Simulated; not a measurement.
**AsH₂F (triplet): PBE, BLYP, r2SCAN, B97M-V, PBE0, B3LYP, wB97M-V, B2PLYP over vertical spin and charge gaps, def2-QZVPP**

How well do these functionals follow the top wave-function level for AsH₂F (triplet) over vertical spin and charge gaps?

Method: def2-QZVPP, all electrons in the functionals, frozen cores in the correlation of double hybrids and RPA; program: unnamed code, Gaussian basis.

Plan: PBE, BLYP, r2SCAN, B97M-V, PBE0, B3LYP, wB97M-V, B2PLYP, at charge 0, triplet; charge 0, singlet; charge 0, quintet; charge 1, doublet; charge 1, quartet (not every functional at every point).

10 further runs of the same task are left out: 2 that didn't finish, 8 set aside as unsound or not needed.

**1. What is computed**

The geometry is a PBE0/def2-TZVP stationary point (not a proven minimum). No spin-orbit coupling is included. The filled d shell of As may be among the frozen orbitals whatever the setting's name suggests; the logs give the count.

4 atoms, charge 0, spin multiplicity 3.

Atoms are counted from 1 here; the program's logs count them from 0.

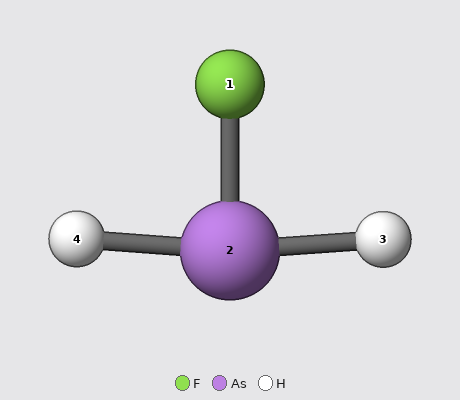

The structure; fluorine green, arsenic purple, hydrogen white; atoms are numbered from 1 in the order of the file.

No dispersion term is added; B97M-V, wB97M-V hold VV10 nonlocal correlation. B3LYP takes the VWN-RPA correlation.

The geometry shown and the zero of energy belong to the point charge 0, triplet. The yardstick, RCCSD(T), and other wave-function levels (R restricted, U unrestricted, valence and pair active spaces) come from earlier runs.

**2. PBE, charge 0, triplet**

Contents of in.yaml:

```yaml
crystal:
  periodic: [false, false, false]
  atoms:
    - {symbol: F, position_ang: [0.000000, 0.000000, 1.402006]}
    - {symbol: As, position_ang: [0.000000, 0.000000, -0.349279]}
    - {symbol: H, position_ang: [0.000000, 1.613159, -0.231823]}
    - {symbol: H, position_ang: [0.000000, -1.613159, -0.231823]}
basis:
  gaussian: {orbitals: "def2-QZVPP.json"}
magnetization: {spin_polarized: true, initial_magnetization: 2}
hamiltonian: {xc: {name: PBE}}
output: {orbitals: {seedname: orbitals}}
```

The run is started by

```console
> dft run in.yaml --threads 1 --pin off --events-out ev --progress --plain --max-ram 2393MiB
```

The program printed:

```text
Functional definition: PBE
  name "PBE"
  cite "Perdew, Burke & Ernzerhof, Phys. Rev. Lett. 77, 3865 (1996) doi:10.1103/PhysRevLett.77.3865"
  parent pbe
  parameter kappa = 0.804
  parameter beta = 0.06672455060314922
  exchange = pbe_x(kappa = kappa, mu = beta*pi^2/3)
  correlation = pbe_c(beta = beta)
806 factors; their error is unknown
mean field evaluation 1: about -63577.1123 eV, gradient 2.7e1 eV
mean field evaluation 2: about -63558.1836 eV, gradient 8.1e1 eV
mean field evaluation 4: about -63579.0951 eV, gradient 3.0e0 eV
mean field evaluation 8: about -63579.1082 eV, gradient 5.2e-2 eV
mean field evaluation 16: about -63579.1036 eV, gradient 1.9e-5 eV
mean field -63579.10360470 eV, -2336.4889620086 hartree, gradient 1.9e-5 eV, S^2 2.004886; 0 other end points of the search recorded, 0 dependent functions left out
reference -63579.10364659 eV, -2336.4889635481 hartree; 23, 21 occupied and 183, 185 virtual orbitals, 806 factors
Total energy: -63579.10364659 eV, -2336.4889635481 hartree
```

Wall time 4 s (1 thread of Arm Neoverse V2, shared host).

From the report: ⟨S²⟩ of the determinant 2.005 (pure triplet: 2.00).

**3. PBE, charge 0, singlet**

in.yaml, as its differences from that of step 2:

```diff
@@ -9,3 +9,3 @@
   gaussian: {orbitals: "def2-QZVPP.json"}
-magnetization: {spin_polarized: true, initial_magnetization: 2}
+magnetization: {spin_polarized: true, initial_magnetization: 0}
 hamiltonian: {xc: {name: PBE}}
```

The command is unchanged.

The program printed, cut to the lines that bear on the results:

```text
Functional definition: PBE
  name "PBE"
  cite "Perdew, Burke & Ernzerhof, Phys. Rev. Lett. 77, 3865 (1996) doi:10.1103/PhysRevLett.77.3865"
  parent pbe
[...]
806 factors; their error is unknown
[...]
mean field -63578.91896551 eV, -2336.4821766435 hartree, gradient 1.1e-5 eV, S^2 1.013682; 10 other end points of the search recorded, 0 dependent functions left out
reference -63578.91900564 eV, -2336.4821781183 hartree; 22, 22 occupied and 184, 184 virtual orbitals, 806 factors
Total energy: -63578.91900564 eV, -2336.4821781183 hartree
```

Run time: 30 s. Hardware: 1 thread of Arm Neoverse V2, shared host; peak memory 0.47 GiB.

From the report: ⟨S²⟩ of the determinant 1.014 (pure singlet: 0.00). The determinant is far from a pure spin state, so its energy mixes those of several spin states (harmless only where they are near-degenerate, as at dissociation).

From charge 0, triplet: +4.3 kcal/mol.

**4. PBE, charge 1, doublet**

in.yaml, as its differences from that of step 3:

```diff
@@ -9,3 +9,4 @@
   gaussian: {orbitals: "def2-QZVPP.json"}
-magnetization: {spin_polarized: true, initial_magnetization: 0}
+total_charge: 1
+magnetization: {spin_polarized: true, initial_magnetization: 1}
 hamiltonian: {xc: {name: PBE}}
```

Same command.

The program printed:

```text
Functional definition: PBE
  name "PBE"
  cite "Perdew, Burke & Ernzerhof, Phys. Rev. Lett. 77, 3865 (1996) doi:10.1103/PhysRevLett.77.3865"
  parent pbe
  parameter kappa = 0.804
  parameter beta = 0.06672455060314922
  exchange = pbe_x(kappa = kappa, mu = beta*pi^2/3)
  correlation = pbe_c(beta = beta)
806 factors; their error is unknown
mean field evaluation 1: about -63554.4436 eV, gradient 7.4e1 eV
mean field evaluation 2: about -63274.8327 eV, gradient 1.8e2 eV
mean field evaluation 4: about -63569.3583 eV, gradient 1.7e1 eV
mean field evaluation 8: about -63570.1585 eV, gradient 8.3e-1 eV
mean field evaluation 16: about -63570.1570 eV, gradient 3.7e-4 eV
mean field evaluation 32: about -63569.6247 eV, gradient 1.1e-3 eV
mean field -63570.15701678 eV, -2336.1601809668 hartree, gradient 1.5e-5 eV, S^2 0.755589; 4 other end points of the search recorded, 0 dependent functions left out
reference -63570.15705254 eV, -2336.1601822810 hartree; 22, 21 occupied and 184, 185 virtual orbitals, 806 factors
Total energy: -63570.15705254 eV, -2336.1601822810 hartree
```

Run time: 11 s. Hardware: 1 thread of Arm Neoverse V2, shared host; peak memory 0.37 GiB.

From the report: ⟨S²⟩ of the determinant 0.756 (pure doublet: 0.75).

From charge 0, triplet: +206.3 kcal/mol.

**5. BLYP, charge 0, triplet**

in.yaml, as its differences from that of step 4:

```diff
@@ -9,5 +9,3 @@
   gaussian: {orbitals: "def2-QZVPP.json"}
-total_charge: 1
-magnetization: {spin_polarized: true, initial_magnetization: 1}
-hamiltonian: {xc: {name: PBE}}
-output: {orbitals: {seedname: orbitals}}
+magnetization: {spin_polarized: true, initial_magnetization: 2}
+hamiltonian: {xc: {name: BLYP}}
```

The command is unchanged.

The program printed:

```text
Functional definition: BLYP
  name "BLYP"
  cite "Becke, Phys. Rev. A 38, 3098 (1988) doi:10.1103/PhysRevA.38.3098"
  cite "Lee, Yang & Parr, Phys. Rev. B 37, 785 (1988) doi:10.1103/PhysRevB.37.785"
  parameter beta = 0.0042
  parameter a = 0.04918
  parameter b = 0.132
  parameter c = 0.2533
  parameter d = 0.349
  exchange = b88_x(beta = beta)
  correlation = lyp_c(a = a, b = b, c = c, d = d)
806 factors; their error is unknown
mean field evaluation 1: about -63589.6805 eV, gradient 3.0e1 eV
mean field evaluation 2: about -63565.6486 eV, gradient 9.0e1 eV
mean field evaluation 4: about -63591.9862 eV, gradient 3.4e0 eV
mean field evaluation 8: about -63592.0029 eV, gradient 6.1e-2 eV
mean field evaluation 16: about -63591.9982 eV, gradient 5.8e-5 eV
mean field -63591.99822304 eV, -2336.9628304923 hartree, gradient 5.8e-5 eV, S^2 2.004791; 0 other end points of the search recorded, 0 dependent functions left out
reference -63591.99851809 eV, -2336.9628413350 hartree; 23, 21 occupied and 183, 185 virtual orbitals, 806 factors
Total energy: -63591.99851809 eV, -2336.9628413350 hartree
```

Wall time 4.3 s (1 thread of Arm Neoverse V2, shared host).

From the report: ⟨S²⟩ of the determinant 2.005 (pure triplet: 2.00).

**6. BLYP, charge 0, singlet**

in.yaml, as its differences from that of step 5:

```diff
@@ -9,3 +9,3 @@
   gaussian: {orbitals: "def2-QZVPP.json"}
-magnetization: {spin_polarized: true, initial_magnetization: 2}
+magnetization: {spin_polarized: true, initial_magnetization: 0}
 hamiltonian: {xc: {name: BLYP}}
```

Same command.

The program printed, cut to the lines that bear on the results:

```text
Functional definition: BLYP
  name "BLYP"
  cite "Becke, Phys. Rev. A 38, 3098 (1988) doi:10.1103/PhysRevA.38.3098"
  cite "Lee, Yang & Parr, Phys. Rev. B 37, 785 (1988) doi:10.1103/PhysRevB.37.785"
[...]
806 factors; their error is unknown
[...]
mean field -63591.85581222 eV, -2336.9575969911 hartree, gradient 1.7e-5 eV, S^2 1.011810; 11 other end points of the search recorded, 0 dependent functions left out
reference -63591.85610660 eV, -2336.9576078094 hartree; 22, 22 occupied and 184, 184 virtual orbitals, 806 factors
Total energy: -63591.85610660 eV, -2336.9576078094 hartree
```

It took 29 s on 1 thread of Arm Neoverse V2, shared host; peak memory 0.43 GiB.

From the report: ⟨S²⟩ of the determinant 1.012 (pure singlet: 0.00). The determinant is far from a pure spin state, so its energy mixes those of several spin states (harmless only where they are near-degenerate, as at dissociation).

From charge 0, triplet: +3.3 kcal/mol.

**7. BLYP, charge 1, doublet**

in.yaml, as its differences from that of step 6:

```diff
@@ -9,3 +9,4 @@
   gaussian: {orbitals: "def2-QZVPP.json"}
-magnetization: {spin_polarized: true, initial_magnetization: 0}
+total_charge: 1
+magnetization: {spin_polarized: true, initial_magnetization: 1}
 hamiltonian: {xc: {name: BLYP}}
```

Launched as before.

The program printed:

```text
Functional definition: BLYP
  name "BLYP"
  cite "Becke, Phys. Rev. A 38, 3098 (1988) doi:10.1103/PhysRevA.38.3098"
  cite "Lee, Yang & Parr, Phys. Rev. B 37, 785 (1988) doi:10.1103/PhysRevB.37.785"
  parameter beta = 0.0042
  parameter a = 0.04918
  parameter b = 0.132
  parameter c = 0.2533
  parameter d = 0.349
  exchange = b88_x(beta = beta)
  correlation = lyp_c(a = a, b = b, c = c, d = d)
806 factors; their error is unknown
mean field evaluation 1: about -63566.7068 eV, gradient 7.6e1 eV
mean field evaluation 2: about -63282.8145 eV, gradient 1.8e2 eV
mean field evaluation 4: about -63582.1479 eV, gradient 1.8e1 eV
mean field evaluation 8: about -63583.1057 eV, gradient 8.9e-1 eV
mean field evaluation 16: about -63583.1043 eV, gradient 2.9e-3 eV
mean field evaluation 32: about -63582.6957 eV, gradient 2.4e-5 eV
mean field -63583.10430270 eV, -2336.6359849481 hartree, gradient 1.3e-5 eV, S^2 0.754042; 4 other end points of the search recorded, 0 dependent functions left out
reference -63583.10456465 eV, -2336.6359945748 hartree; 22, 21 occupied and 184, 185 virtual orbitals, 806 factors
Total energy: -63583.10456465 eV, -2336.6359945748 hartree
```

It took 12 s on 1 thread of Arm Neoverse V2, shared host; peak memory 0.37 GiB.

From the report: ⟨S²⟩ of the determinant 0.754 (pure doublet: 0.75).

From charge 0, triplet: +205.1 kcal/mol.

**8. r2SCAN, charge 0, triplet**

in.yaml, as its differences from that of step 7:

```diff
@@ -9,4 +9,3 @@
   gaussian: {orbitals: "def2-QZVPP.json"}
-total_charge: 1
-magnetization: {spin_polarized: true, initial_magnetization: 1}
-hamiltonian: {xc: {name: BLYP}}
+magnetization: {spin_polarized: true, initial_magnetization: 2}
+hamiltonian: {xc: {name: r2SCAN}}
```

Launched as before.

The program printed:

```text
Functional definition: r2SCAN
  name "r2SCAN"
  cite "Furness, Kaplan, Ning, Perdew & Sun, J. Phys. Chem. Lett. 11, 8208 (2020) doi:10.1021/acs.jpclett.0c02405"
  cite "Furness, Kaplan, Ning, Perdew & Sun, J. Phys. Chem. Lett. 11, 9248 (2020) doi:10.1021/acs.jpclett.0c03077"
  parent r2scan
  parameter k0 = 0.174
  parameter k1 = 0.065
  parameter a1 = 4.9479
  exchange = r2scan_x(k0 = k0, k1 = k1, a1 = a1)
  correlation = r2scan_c
806 factors; their error is unknown
mean field evaluation 1: about -63587.6546 eV, gradient 2.5e1 eV
mean field evaluation 2: about -63576.1862 eV, gradient 6.5e1 eV
mean field evaluation 4: about -63589.4220 eV, gradient 1.9e0 eV
mean field evaluation 8: about -63589.4301 eV, gradient 7.0e-2 eV
mean field evaluation 16: about -63589.4254 eV, gradient 2.0e-5 eV
mean field -63589.42538340 eV, -2336.8682803792 hartree, gradient 2.7e-5 eV, S^2 2.011514; 0 other end points of the search recorded, 0 dependent functions left out
reference -63589.42539829 eV, -2336.8682809265 hartree; 23, 21 occupied and 183, 185 virtual orbitals, 806 factors
Total energy: -63589.42539829 eV, -2336.8682809265 hartree
```

It took 9.5 s on 1 thread of Arm Neoverse V2, shared host; peak memory 0.26 GiB.

From the report: ⟨S²⟩ of the determinant 2.012 (pure triplet: 2.00).

**9. r2SCAN, charge 0, singlet**

in.yaml, as its differences from that of step 8:

```diff
@@ -9,3 +9,3 @@
   gaussian: {orbitals: "def2-QZVPP.json"}
-magnetization: {spin_polarized: true, initial_magnetization: 2}
+magnetization: {spin_polarized: true, initial_magnetization: 0}
 hamiltonian: {xc: {name: r2SCAN}}
```

The command is unchanged.

The program printed, cut to the lines that bear on the results:

```text
Functional definition: r2SCAN
  name "r2SCAN"
  cite "Furness, Kaplan, Ning, Perdew & Sun, J. Phys. Chem. Lett. 11, 8208 (2020) doi:10.1021/acs.jpclett.0c02405"
  cite "Furness, Kaplan, Ning, Perdew & Sun, J. Phys. Chem. Lett. 11, 9248 (2020) doi:10.1021/acs.jpclett.0c03077"
  parent r2scan
[...]
806 factors; their error is unknown
[...]
mean field -63589.24850079 eV, -2336.8617800633 hartree, gradient 1.6e-5 eV, S^2 1.030563; 6 other end points of the search recorded, 0 dependent functions left out
reference -63589.24851581 eV, -2336.8617806152 hartree; 22, 22 occupied and 184, 184 virtual orbitals, 806 factors
Total energy: -63589.24851581 eV, -2336.8617806152 hartree
```

It took 60 s on 1 thread of Arm Neoverse V2, shared host; peak memory 0.47 GiB.

From the report: ⟨S²⟩ of the determinant 1.031 (pure singlet: 0.00). The determinant is far from a pure spin state, so its energy mixes those of several spin states (harmless only where they are near-degenerate, as at dissociation).

From charge 0, triplet: +4.1 kcal/mol.

**10. r2SCAN, charge 1, doublet**

in.yaml, as its differences from that of step 9:

```diff
@@ -9,3 +9,4 @@
   gaussian: {orbitals: "def2-QZVPP.json"}
-magnetization: {spin_polarized: true, initial_magnetization: 0}
+total_charge: 1
+magnetization: {spin_polarized: true, initial_magnetization: 1}
 hamiltonian: {xc: {name: r2SCAN}}
```

Same command.

The program printed, cut to the lines that bear on the results:

```text
Functional definition: r2SCAN
  name "r2SCAN"
  cite "Furness, Kaplan, Ning, Perdew & Sun, J. Phys. Chem. Lett. 11, 8208 (2020) doi:10.1021/acs.jpclett.0c02405"
  cite "Furness, Kaplan, Ning, Perdew & Sun, J. Phys. Chem. Lett. 11, 9248 (2020) doi:10.1021/acs.jpclett.0c03077"
  parent r2scan
[...]
806 factors; their error is unknown
[...]
mean field -63580.29433917 eV, -2336.5327206931 hartree, gradient 1.6e-5 eV, S^2 0.760927; 4 other end points of the search recorded, 0 dependent functions left out
reference -63580.29435154 eV, -2336.5327211479 hartree; 22, 21 occupied and 184, 185 virtual orbitals, 806 factors
Total energy: -63580.29435154 eV, -2336.5327211479 hartree
```

Wall time 24 s (1 thread of Arm Neoverse V2, shared host); peak memory 0.43 GiB.

From the report: ⟨S²⟩ of the determinant 0.761 (pure doublet: 0.75).

From charge 0, triplet: +210.6 kcal/mol.

**11. B97M-V, charge 0, triplet**

in.yaml, as its differences from that of step 10:

```diff
@@ -9,4 +9,3 @@
   gaussian: {orbitals: "def2-QZVPP.json"}
-total_charge: 1
-magnetization: {spin_polarized: true, initial_magnetization: 1}
-hamiltonian: {xc: {name: r2SCAN}}
+magnetization: {spin_polarized: true, initial_magnetization: 2}
+hamiltonian: {xc: {name: B97M-V}}
```

The command is unchanged.

The program printed, cut to the lines that bear on the results:

```text
Functional definition: B97M-V
  name "B97M-V"
  cite "Mardirossian & Head-Gordon, J. Chem. Phys. 142, 074111 (2015) doi:10.1063/1.4907719"
  cite "Becke, J. Chem. Phys. 107, 8554 (1997) doi:10.1063/1.475007"
  cite "Vydrov & Van Voorhis, J. Chem. Phys. 133, 244103 (2010) doi:10.1063/1.3521275"
  # Of w^i u^j: cxij and so on, Table III.
[...]
  gx(w, u) = cx00 + cx01*u + cx02*u^2 + (cx10 + cx11*u)*w
  gss(w, u) = css00 + css02*u^2 + css10*w + (css32*w^3 + css42*w^4)*u^2
  gos(w, u) = cos00 + cos01*u + cos03*u^3 + cos10*w + cos32*w^3*u^2
[...]
      + integral(e_c_pw_mod_opposite_spin*gos(b97_w_opposite, b97_u_opposite)) + vv10(b, c)
806 factors; their error is unknown
[...]
mean field -63578.47123906 eV, -2336.4657230000 hartree, gradient 3.3e-5 eV, S^2 2.006304; 0 other end points of the search recorded, 0 dependent functions left out
reference -63578.47129658 eV, -2336.4657251137 hartree; 23, 21 occupied and 183, 185 virtual orbitals, 806 factors
Total energy: -63578.47129658 eV, -2336.4657251137 hartree
```

Run time: 18 s. Hardware: 1 thread of Arm Neoverse V2, shared host; peak memory 0.32 GiB.

From the report: ⟨S²⟩ of the determinant 2.006 (pure triplet: 2.00).

**12. B97M-V, charge 0, singlet**

in.yaml, as its differences from that of step 11:

```diff
@@ -9,3 +9,3 @@
   gaussian: {orbitals: "def2-QZVPP.json"}
-magnetization: {spin_polarized: true, initial_magnetization: 2}
+magnetization: {spin_polarized: true, initial_magnetization: 0}
 hamiltonian: {xc: {name: B97M-V}}
```

Launched as before.

The program printed, cut to the lines that bear on the results:

```text
Functional definition: B97M-V
  name "B97M-V"
  cite "Mardirossian & Head-Gordon, J. Chem. Phys. 142, 074111 (2015) doi:10.1063/1.4907719"
  cite "Becke, J. Chem. Phys. 107, 8554 (1997) doi:10.1063/1.475007"
  cite "Vydrov & Van Voorhis, J. Chem. Phys. 133, 244103 (2010) doi:10.1063/1.3521275"
  # Of w^i u^j: cxij and so on, Table III.
[...]
  gx(w, u) = cx00 + cx01*u + cx02*u^2 + (cx10 + cx11*u)*w
  gss(w, u) = css00 + css02*u^2 + css10*w + (css32*w^3 + css42*w^4)*u^2
  gos(w, u) = cos00 + cos01*u + cos03*u^3 + cos10*w + cos32*w^3*u^2
[...]
      + integral(e_c_pw_mod_opposite_spin*gos(b97_w_opposite, b97_u_opposite)) + vv10(b, c)
806 factors; their error is unknown
[...]
mean field -63578.22145145 eV, -2336.4565434746 hartree, gradient 2.1e-5 eV, S^2 1.018454; 9 other end points of the search recorded, 0 dependent functions left out
reference -63578.22150714 eV, -2336.4565455209 hartree; 22, 22 occupied and 184, 184 virtual orbitals, 806 factors
Total energy: -63578.22150714 eV, -2336.4565455209 hartree
```

Run time: 98 s. Hardware: 1 thread of Arm Neoverse V2, shared host; peak memory 0.58 GiB.

From the report: ⟨S²⟩ of the determinant 1.018 (pure singlet: 0.00). The determinant is far from a pure spin state, so its energy mixes those of several spin states (harmless only where they are near-degenerate, as at dissociation).

From charge 0, triplet: +5.8 kcal/mol.

**13. B97M-V, charge 1, doublet**

in.yaml, as its differences from that of step 12:

```diff
@@ -9,3 +9,4 @@
   gaussian: {orbitals: "def2-QZVPP.json"}
-magnetization: {spin_polarized: true, initial_magnetization: 0}
+total_charge: 1
+magnetization: {spin_polarized: true, initial_magnetization: 1}
 hamiltonian: {xc: {name: B97M-V}}
```

Same command.

The program printed, cut to the lines that bear on the results:

```text
Functional definition: B97M-V
  name "B97M-V"
  cite "Mardirossian & Head-Gordon, J. Chem. Phys. 142, 074111 (2015) doi:10.1063/1.4907719"
  cite "Becke, J. Chem. Phys. 107, 8554 (1997) doi:10.1063/1.475007"
  cite "Vydrov & Van Voorhis, J. Chem. Phys. 133, 244103 (2010) doi:10.1063/1.3521275"
  # Of w^i u^j: cxij and so on, Table III.
[...]
  gx(w, u) = cx00 + cx01*u + cx02*u^2 + (cx10 + cx11*u)*w
  gss(w, u) = css00 + css02*u^2 + css10*w + (css32*w^3 + css42*w^4)*u^2
  gos(w, u) = cos00 + cos01*u + cos03*u^3 + cos10*w + cos32*w^3*u^2
[...]
      + integral(e_c_pw_mod_opposite_spin*gos(b97_w_opposite, b97_u_opposite)) + vv10(b, c)
806 factors; their error is unknown
[...]
mean field -63569.33774997 eV, -2336.1300734665 hartree, gradient 1.8e-5 eV, S^2 0.757639; 4 other end points of the search recorded, 0 dependent functions left out
reference -63569.33780013 eV, -2336.1300753101 hartree; 22, 21 occupied and 184, 185 virtual orbitals, 806 factors
Total energy: -63569.33780013 eV, -2336.1300753101 hartree
```

Run time: 38 s. Hardware: 1 thread of Arm Neoverse V2, shared host; peak memory 0.48 GiB.

From the report: ⟨S²⟩ of the determinant 0.758 (pure doublet: 0.75).

From charge 0, triplet: +210.6 kcal/mol.

**14. PBE0, charge 0, triplet**

in.yaml, as its differences from that of step 13:

```diff
@@ -9,4 +9,4 @@
   gaussian: {orbitals: "def2-QZVPP.json"}
-total_charge: 1
-magnetization: {spin_polarized: true, initial_magnetization: 1}
-hamiltonian: {xc: {name: B97M-V}}
+magnetization: {spin_polarized: true, initial_magnetization: 2}
+hamiltonian: {xc: {name: PBE0}}
+output: {orbitals: {seedname: orbitals}}
```

Same command.

The program printed:

```text
Functional definition: PBE0
  name "PBE0"
  cite "Adamo & Barone, J. Chem. Phys. 110, 6158 (1999) doi:10.1063/1.478522"
  cite "Perdew, Burke & Ernzerhof, Phys. Rev. Lett. 77, 3865 (1996) doi:10.1103/PhysRevLett.77.3865"
  parent pbe
  parameter a = 0.25
  parameter kappa = 0.804
  parameter beta = 0.06672455060314922
  exchange = (1 - a)*pbe_x(kappa = kappa, mu = beta*pi^2/3) + a*exact_x
  correlation = pbe_c(beta = beta)
875 factors; their error is unknown
mean field evaluation 1: about -63578.9449 eV, gradient 2.4e1 eV
mean field evaluation 2: about -63574.1615 eV, gradient 4.7e1 eV
mean field evaluation 4: about -63580.5320 eV, gradient 1.3e0 eV
mean field evaluation 8: about -63580.6780 eV, gradient 2.6e-2 eV
mean field evaluation 16: about -63580.6780 eV, gradient 2.1e-5 eV
mean field -63580.67800133 eV, -2336.5468200175 hartree, gradient 2.1e-5 eV, S^2 2.009526; 0 other end points of the search recorded, 0 dependent functions left out
reference -63580.67803277 eV, -2336.5468211730 hartree; 23, 21 occupied and 183, 185 virtual orbitals, 875 factors
Total energy: -63580.67803277 eV, -2336.5468211730 hartree
```

It took 6.5 s on 1 thread of Arm Neoverse V2, shared host; peak memory 0.43 GiB.

From the report: ⟨S²⟩ of the determinant 2.010 (pure triplet: 2.00).

(Continued in part 2 of 2.)
